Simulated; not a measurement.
**Geometry relaxation, with input and output: SiNH$_{5}$SF$_{2}$**

SiNH$_{5}$SF$_{2}$, computed with RKS PBE0-D4/def2-SVP.

The input holds or restrains some coordinates. Figures and captions count atoms from 1; the log counts them from 0 in places.

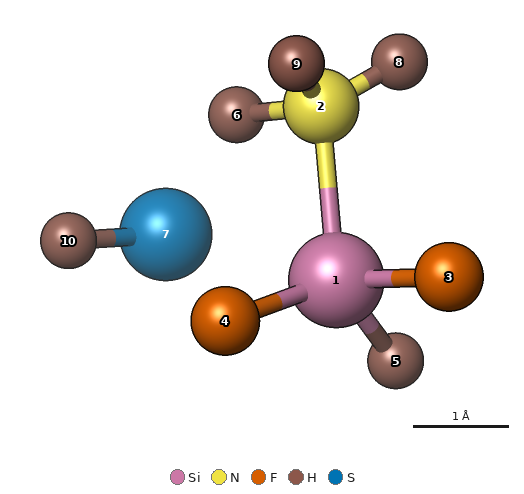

**Figure 1.** The starting structure (ball-and-stick view, seen at a tilt; atoms are numbered from 1 in the order of the input). Bond lengths as drawn: F–Si 1.60 to 1.63 Å, H–N 1.01 to 1.23 Å, H–S 1.32 Å, H–Si 1.43 Å and N–Si 1.84 Å.

### Input file
```yaml
crystal:
  periodic: [false, false, false]
  atoms:
    - {symbol: Si, position_ang: [-0.231700, -0.704100, -0.601900]}
    - {symbol: N, position_ang: [1.015300, 0.215600, 0.388400]}
    - {symbol: F, position_ang: [0.685000, -2.035900, -0.785800]}
    - {symbol: F, position_ang: [-1.221700, -1.321000, 0.489600]}
    - {symbol: H, position_ang: [-0.552600, -0.458900, -1.977500]}
    - {symbol: H, position_ang: [0.279300, 1.197200, 0.487700]}
    - {symbol: S, position_ang: [-1.238300, 1.650000, -0.123300]}
    - {symbol: H, position_ang: [1.871800, 0.427200, -0.111200]}
    - {symbol: H, position_ang: [1.268700, -0.242300, 1.261000]}
    - {symbol: H, position_ang: [-1.875800, 1.272200, 0.973100]}
basis:
  gaussian: {orbitals: def2-SVP}
hamiltonian: {xc: pbe0, dispersion: d4}
relax: {f_tol: 0.04, max_steps: 150, escape_saddle: false, constraints: [{distance: [0, 6]}, {distance: [1, 5]}, {distance: [0, 1]}, {distance: [5, 6]}]}
```

Run as:
```bash
dft run in.yaml --threads 8 --pin off --events-out ev --progress --plain --max-ram 19148MiB
```

### Log
```
Functional definition: PBE0
  name "PBE0"
  cite "Adamo & Barone, J. Chem. Phys. 110, 6158 (1999) doi:10.1063/1.478522"
  cite "Perdew, Burke & Ernzerhof, Phys. Rev. Lett. 77, 3865 (1996) doi:10.1103/PhysRevLett.77.3865"
  parent pbe
  parameter a = 0.25
  parameter kappa = 0.804
  parameter beta = 0.06672455060314922
  exchange = (1 - a)*pbe_x(kappa = kappa, mu = beta*pi^2/3) + a*exact_x
  correlation = pbe_c(beta = beta)
1049 factors; integrals over basis functions are off by at most 4.8e-4 eV
mean field evaluation 1: about -25690.9150 eV, gradient 5.5e1 eV
mean field evaluation 2: about -25687.6087 eV, gradient 7.0e1 eV
mean field evaluation 4: about -25696.0447 eV, gradient 1.4e0 eV
mean field evaluation 8: about -25696.0665 eV, gradient 2.4e-2 eV
mean field -25696.06653182 eV, -944.3130276249 hartree, gradient 2.4e-5 eV, S^2 0.000000; 0 other end points of the search recorded, 0 dependent functions left out
the calculation of the forces begins
reference -25696.06655449 eV, -944.3130284580 hartree; 30, 30 occupied and 73, 73 virtual orbitals, 1049 factors
relax step   1: F+E_penalty+E_count = -25696.25632310 eV  Δ(F+E_penalty+E_count) = +0.000e0 eV  max|allowed force component| = 8.094e-1 eV/Å  Δτ_max = 0.0000 Å  (25 SCF iters, accepted)
  distance Si 0 - S 6 held at 2.604628 Å   reaction = +2.8876e-2 eV/Å
  distance N 1 - H 5 held at 1.230892 Å   reaction = +5.1438e-1 eV/Å
  distance Si 0 - N 1 held at 1.838899 Å   reaction = +1.1365e-1 eV/Å
  distance H 5 - S 6 held at 1.697486 Å   reaction = -4.0079e-1 eV/Å
these checks for a lower state are left out or cut short: starts, cluster_reference, orbital_swaps, neighbouring_geometries, increment
1049 factors; integrals over basis functions are off by at most 5.3e-4 eV
mean field evaluation 16: about -25696.0477 eV, gradient 5.1e0 eV
mean field -25696.13533693 eV, -944.3155561662 hartree, gradient 9.0e-6 eV, S^2 0.000000; 0 other end points of the search recorded, 0 dependent functions left out
[... from here on the field's lines of each further geometry are left out, up to the last ...]
relax step   2: F+E_penalty+E_count = -25696.32484254 eV  Δ(F+E_penalty+E_count) = -6.852e-2 eV  max|allowed force component| = 3.107e-1 eV/Å  Δτ_max = 0.1097 Å  (28 SCF iters, accepted)
relax step   3: F+E_penalty+E_count = -25696.31918855 eV  Δ(F+E_penalty+E_count) = +5.654e-3 eV  max|allowed force component| = 5.573e-1 eV/Å  Δτ_max = 0.1922 Å  (28 SCF iters, rejected (line search))
relax step   4: F+E_penalty+E_count = -25696.33484946 eV  Δ(F+E_penalty+E_count) = -1.001e-2 eV  max|allowed force component| = 1.781e-1 eV/Å  Δτ_max = 0.0961 Å  (28 SCF iters, accepted)
relax step   5: F+E_penalty+E_count = -25696.34020574 eV  Δ(F+E_penalty+E_count) = -5.356e-3 eV  max|allowed force component| = 1.232e-1 eV/Å  Δτ_max = 0.0731 Å  (28 SCF iters, accepted)
relax step   6: F+E_penalty+E_count = -25696.34182329 eV  Δ(F+E_penalty+E_count) = -1.618e-3 eV  max|allowed force component| = 7.663e-2 eV/Å  Δτ_max = 0.0241 Å  (28 SCF iters, accepted)
relax step   7: F+E_penalty+E_count = -25696.34168650 eV  Δ(F+E_penalty+E_count) = +1.368e-4 eV  max|allowed force component| = 4.689e-2 eV/Å  Δτ_max = 0.0116 Å  (23 SCF iters, rejected (line search))
relax step   8: F+E_penalty+E_count = -25696.34214535 eV  Δ(F+E_penalty+E_count) = -3.221e-4 eV  max|allowed force component| = 5.714e-2 eV/Å  Δτ_max = 0.0058 Å  (24 SCF iters, accepted)
the calculation of the forces begins
reference -25696.15364560 eV, -944.3162289974 hartree; 30, 30 occupied and 73, 73 virtual orbitals, 1049 factors
relax step   9: F+E_penalty+E_count = -25696.34268268 eV  Δ(F+E_penalty+E_count) = -5.373e-4 eV  max|allowed force component| = 3.341e-2 eV/Å  Δτ_max = 0.0254 Å  (28 SCF iters, accepted)
```

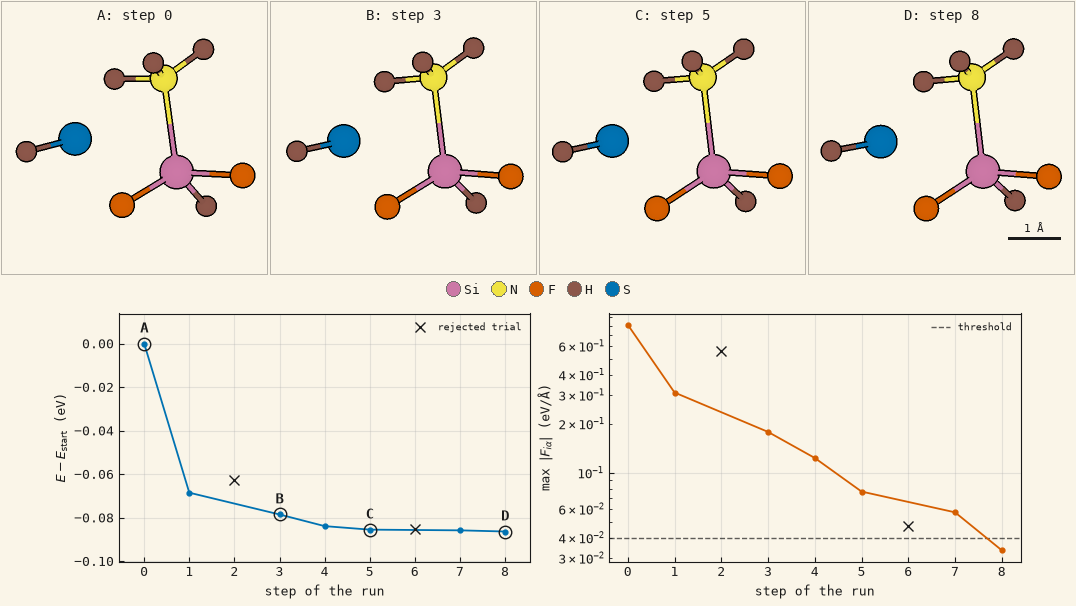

**Figure 2.** Frames of the restrained relaxation (ball-and-stick view, seen at a tilt) above the curves, on which the letters mark them (the first geometry is step 0 here and step 1 in the log).

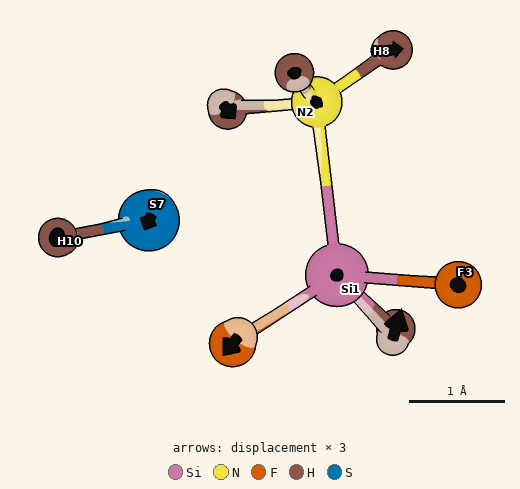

**Figure 3.** Start (faint) and end (solid) with the displacements as black arrows, magnified 3 times (ball-and-stick view, seen at a tilt). The two geometries are laid on each other by the best rigid fit. After 8 geometry steps the energy has fallen by 0.086 eV. The largest force component goes from 0.81 to 0.033 eV/Å. The line search rejected the trial steps at points 2, 6 (counted from 0) and went back. H5 moves most after the best rigid fit: 0.12 Å. By element the largest moves are H 0.12 Å, F 0.09 Å, S 0.06 Å, N 0.04 Å, Si 0.04 Å. Among the contacts that change: Si1–H5 1.434 → 1.471 Å, S7–H10 1.323 → 1.350 Å, Si1–F4 1.598 → 1.617 Å, Si1–F3 1.627 → 1.640 Å. Among the angles that change: N2–Si1–H5 125.7° → 118.8°, N2–Si1–F4 104.2° → 109.0°, H6–N2–H8 112.2° → 115.8°. (Atoms are counted from 1 in the order of the input.)

```
  distance Si 0 - S 6 held at 2.604628 Å   reaction = +3.4667e-2 eV/Å
  distance N 1 - H 5 held at 1.230892 Å   reaction = +1.3996e-1 eV/Å
  distance Si 0 - N 1 held at 1.838899 Å   reaction = -2.3263e-1 eV/Å
  distance H 5 - S 6 held at 1.697486 Å   reaction = -3.9047e-1 eV/Å
1049 factors; integrals over basis functions are off by at most 5.5e-4 eV
mean field -25696.15362320 eV, -944.3162281740 hartree, gradient 7.0e-6 eV, S^2 0.000000; 1 other end points of the search recorded, 0 dependent functions left out
the calculation of the forces begins
reference -25696.15364560 eV, -944.3162289974 hartree; 30, 30 occupied and 73, 73 virtual orbitals, 1049 factors
Total energy: -25696.34270509 eV, -944.3231768053 hartree
Atom 0 at    -0.225227    -0.715230    -0.568188 Å, force    -0.167665    -0.092773    -0.078722 eV/Å
Atom 1 at     1.043613     0.232761     0.366108 Å, force     0.093293     0.224078     0.137279 eV/Å
Atom 2 at     0.667632    -2.077433    -0.756120 Å, force     0.014295    -0.000973    -0.007201 eV/Å
Atom 3 at    -1.313150    -1.304548     0.473047 Å, force    -0.009300    -0.008887     0.003268 eV/Å
Atom 4 at    -0.456877    -0.384634    -1.983017 Å, force    -0.011898     0.011712    -0.013629 eV/Å
Atom 5 at     0.261682     1.182069     0.416042 Å, force     0.459005    -0.217774     0.104120 eV/Å
Atom 6 at    -1.291628     1.617013    -0.112645 Å, force    -0.326498     0.077568    -0.135615 eV/Å
Atom 7 at     1.915811     0.400931    -0.141396 Å, force    -0.022883     0.001853    -0.000184 eV/Å
Atom 8 at     1.281106    -0.203800     1.261108 Å, force    -0.026245     0.012580    -0.013980 eV/Å
Atom 9 at    -1.882961     1.252871     1.045162 Å, force    -0.002106    -0.007383     0.004665 eV/Å
Dipole moment:     0.764452     0.123609     0.291639 e Å
```

### Trajectory as extended XYZ (Å, eV, eV/Å), 9 frames, from step=1 to step=9
```
10
Properties=species:S:1:pos:R:3:forces:R:3 step=1 energy=-25696.25632
Si   -0.2317   -0.7041   -0.6019    0.2498   0.1314   0.7385
N     1.0153    0.2156    0.3884    0.0171   0.7002   0.1008
F     0.6850   -2.0359   -0.7858    0.4216  -0.3840  -0.2770
F    -1.2217   -1.3210    0.4896   -0.8094  -0.0971   0.4763
H    -0.5526   -0.4589   -1.9775   -0.1703   0.2636  -0.7689
H     0.2793    1.1972    0.4877    0.4733  -0.5884  -0.0495
S    -1.2383    1.6500   -0.1233   -0.2062   0.3897  -0.8486
H     1.8718    0.4272   -0.1112    0.3821   0.0762  -0.1549
H     1.2687   -0.2423    1.2610    0.0185  -0.2498   0.1508
H    -1.8758    1.2722    0.9731   -0.3765  -0.2419   0.6325
10
Properties=species:S:1:pos:R:3:forces:R:3 step=2 energy=-25696.32484
Si   -0.2244   -0.6929   -0.5698   -0.0027  -0.0473  -0.0873
N     1.0519    0.2225    0.3866    0.0208   0.3645   0.0002
F     0.6536   -2.0571   -0.7706    0.1385  -0.1379  -0.0767
F    -1.2697   -1.2597    0.5138   -0.3107  -0.0654   0.2159
H    -0.5407   -0.3997   -1.9664    0.0336   0.0214  -0.2062
H     0.2692    1.1708    0.4433    0.4535  -0.2060   0.2129
S    -1.2538    1.6582   -0.1264   -0.2615   0.0640  -0.2073
H     1.9147    0.4304   -0.1193    0.0248  -0.0044  -0.0213
H     1.3007   -0.2416    1.2630   -0.0280  -0.0236   0.0148
H    -1.9014    1.1691    0.9459   -0.0683   0.0348   0.1549
10
Properties=species:S:1:pos:R:3:forces:R:3 step=3 energy=-25696.31919 accepted=F
Si   -0.2070   -0.7169   -0.5882   -0.3282  -0.1748   0.0934
N     1.0462    0.2216    0.3763    0.1219   0.2808   0.0184
F     0.6867   -2.0798   -0.7668   -0.0020   0.0246  -0.0261
F    -1.2897   -1.2769    0.4744    0.0091  -0.1650  -0.0008
H    -0.4866   -0.4264   -2.0063    0.0608   0.0820   0.0514
H     0.2456    1.1542    0.4413    0.4547  -0.1583   0.1080
S    -1.2891    1.6067   -0.1257   -0.5228   0.1141   0.3128
H     1.9122    0.4452   -0.1219   -0.0533  -0.0213   0.0326
H     1.2943   -0.2472    1.2521   -0.0263   0.0046  -0.0325
H    -1.9126    1.3195    1.0650    0.2861   0.0131  -0.5573
10
Properties=species:S:1:pos:R:3:forces:R:3 step=4 energy=-25696.33485
Si   -0.2255   -0.7054   -0.5746   -0.1455  -0.0507  -0.1164
N     1.0373    0.2304    0.3801    0.0436   0.2526   0.1433
F     0.6665   -2.0669   -0.7591    0.0311  -0.0417  -0.0093
F    -1.2999   -1.2709    0.4911   -0.0685  -0.0521   0.0408
H    -0.5013   -0.4069   -1.9868    0.0274   0.0046  -0.0494
H     0.2515    1.1758    0.4416    0.5014  -0.1933   0.0352
S    -1.2748    1.6385   -0.1394   -0.3441   0.0029   0.0531
H     1.9035    0.4389   -0.1212   -0.0108  -0.0041  -0.0113
H     1.2821   -0.2362    1.2573    0.0065  -0.0020   0.0023
H    -1.8395    1.2027    1.0112   -0.0411   0.0838  -0.0883
10
Properties=species:S:1:pos:R:3:forces:R:3 step=5 energy=-25696.34021
Si   -0.2222   -0.7116   -0.5725   -0.1958  -0.1011  -0.0775
N     1.0422    0.2262    0.3779    0.0721   0.2858   0.0853
F     0.6768   -2.0686   -0.7671    0.0097  -0.0191   0.0018
F    -1.2959   -1.2917    0.4887   -0.0122  -0.0216  -0.0097
H    -0.4932   -0.4064   -1.9867    0.0194   0.0233  -0.0026
H     0.2599    1.1747    0.4363    0.4484  -0.2415   0.1325
S    -1.2756    1.6285   -0.1274   -0.3927   0.0508  -0.0070
H     1.9069    0.4319   -0.1274    0.0000  -0.0291  -0.0067
H     1.2896   -0.2387    1.2554   -0.0066   0.0198   0.0041
H    -1.8885    1.2557    1.0228    0.0577   0.0326  -0.1201
10
Properties=species:S:1:pos:R:3:forces:R:3 step=6 energy=-25696.34182
Si   -0.2252   -0.7130   -0.5656   -0.1789  -0.1161  -0.1413
N     1.0430    0.2285    0.3761    0.0919   0.2803   0.0603
F     0.6754   -2.0717   -0.7535   -0.0167   0.0141   0.0025
F    -1.3138   -1.3016    0.4760    0.0068   0.0083  -0.0087
H    -0.4736   -0.3945   -1.9833    0.0146  -0.0016   0.0377
H     0.2619    1.1778    0.4377    0.4560  -0.2430   0.1162
S    -1.2776    1.6272   -0.1185   -0.3452   0.0710  -0.1202
H     1.9013    0.4209   -0.1476   -0.0306  -0.0185   0.0430
H     1.3012   -0.2269    1.2549    0.0007   0.0046   0.0106
H    -1.8927    1.2534    1.0241    0.0014   0.0010  -0.0002
10
Properties=species:S:1:pos:R:3:forces:R:3 step=7 energy=-25696.34169 accepted=F
Si   -0.2280   -0.7138   -0.5652   -0.1070  -0.0894  -0.1308
N     1.0426    0.2288    0.3721    0.0611   0.2676   0.1045
F     0.6715   -2.0736   -0.7521   -0.0309   0.0076   0.0059
F    -1.3120   -1.2997    0.4826   -0.0021   0.0066  -0.0208
H    -0.4626   -0.3909   -1.9826   -0.0211  -0.0035   0.0097
H     0.2607    1.1773    0.4364    0.4624  -0.2494   0.1157
S    -1.2794    1.6268   -0.1181   -0.3530   0.0611  -0.1216
H     1.9021    0.4242   -0.1472   -0.0177  -0.0236   0.0145
H     1.2983   -0.2311    1.2493    0.0088   0.0187   0.0214
H    -1.8933    1.2520    1.0248   -0.0004   0.0042   0.0015
10
Properties=species:S:1:pos:R:3:forces:R:3 step=8 energy=-25696.34214
Si   -0.2249   -0.7141   -0.5658   -0.1778  -0.1097  -0.1317
N     1.0433    0.2294    0.3740    0.0960   0.2604   0.0767
F     0.6735   -2.0738   -0.7549   -0.0115   0.0176   0.0006
F    -1.3126   -1.3031    0.4764    0.0052   0.0077  -0.0078
H    -0.4710   -0.3902   -1.9820    0.0129  -0.0073   0.0256
H     0.2616    1.1783    0.4331    0.4541  -0.2353   0.1129
S    -1.2805    1.6246   -0.1184   -0.3445   0.0719  -0.1143
H     1.9049    0.4170   -0.1458   -0.0309  -0.0131   0.0298
H     1.2975   -0.2225    1.2559   -0.0066   0.0065   0.0105
H    -1.8920    1.2544    1.0274    0.0032   0.0012  -0.0024
10
Properties=species:S:1:pos:R:3:forces:R:3 step=9 energy=-25696.34268
Si   -0.2252   -0.7152   -0.5682   -0.1677  -0.0928  -0.0787
N     1.0436    0.2328    0.3661    0.0933   0.2241   0.1373
F     0.6676   -2.0774   -0.7561    0.0143  -0.0010  -0.0072
F    -1.3132   -1.3045    0.4730   -0.0093  -0.0089   0.0033
H    -0.4569   -0.3846   -1.9830   -0.0119   0.0117  -0.0136
H     0.2617    1.1821    0.4160    0.4590  -0.2178   0.1041
S    -1.2916    1.6170   -0.1126   -0.3265   0.0776  -0.1356
H     1.9158    0.4009   -0.1414   -0.0229   0.0019  -0.0002
H     1.2811   -0.2038    1.2611   -0.0262   0.0126  -0.0140
H    -1.8830    1.2529    1.0452   -0.0021  -0.0074   0.0047
```

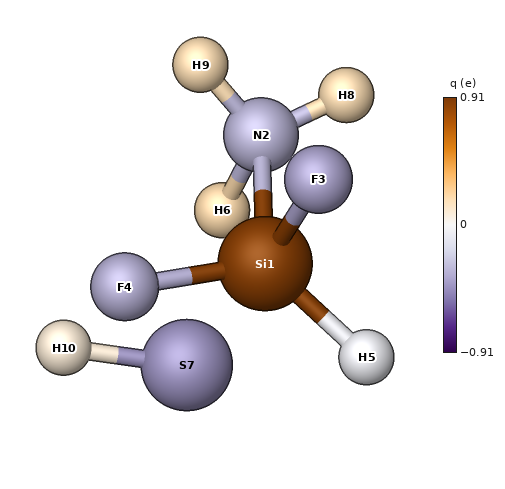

**Figure 4.** Mulliken charges, as the colour of each atom (ball-and-stick view, seen at a tilt; atoms are numbered from 1 in the order of the input; Mulliken charges depend strongly on the basis). By element: Si +0.87, N −0.32, F −0.38 to −0.33, H −0.05 to +0.20 and S −0.43 e.

### Results in brief

```csv
quantity,value
outcome,converged under the restraints of the input
total energy,−25696.3427 eV
mean-field energy,−25696.1536 eV
dispersion energy,−0.1891 eV
SCF solution under orbital rotations,stable
"largest force (length of the vector) at the end, held atoms and coordinates included",0.519 eV/Å
dipole moment,3.97 D
hardware,"8 threads of AMD EPYC, 31 GiB of memory available, shared host"
wall time,5.5 s (CPU time 31 s)
peak memory,0.26 GiB
```
